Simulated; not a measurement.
# Which axis? Three views of EuPd₂Si₂

EuPd₂Si₂ in the tetragonal space group I4/mmm, with a = 4.167 Å and c = 9.938 Å. The picture shows the structure after relaxing cell and atoms with PBEsol.

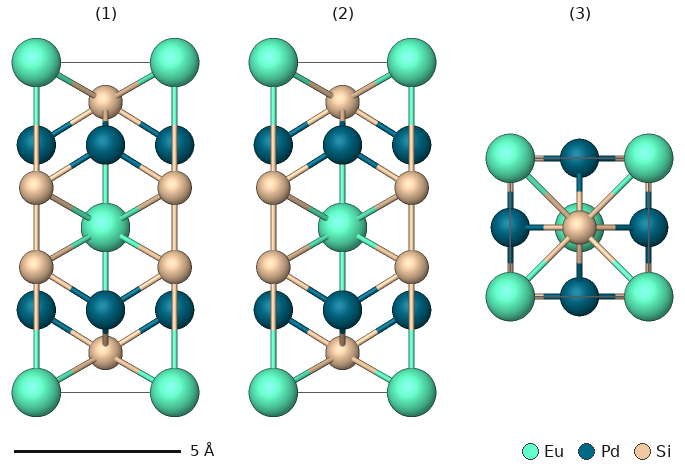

## Questions

1. Which panel looks down c?

## Answers

1. Panel (3). Down c the outline of a tetragonal cell is a square, 4.17 Å on a side. The other two show rectangles of 4.17 by 9.94 Å.

Atoms that lie behind one another merge in such a view: the 27 balls drawn show at 17 places down a, 17 places down b and 9 places down c.

Cost of the run (cell relaxation, PBEsol, spin-polarised, EuSi2Pd2, 5 atoms, k-mesh 14×14×14, cutoff 420 eV): 1.7 min of wall time on 8 threads of Arm Neoverse V2, shared host.
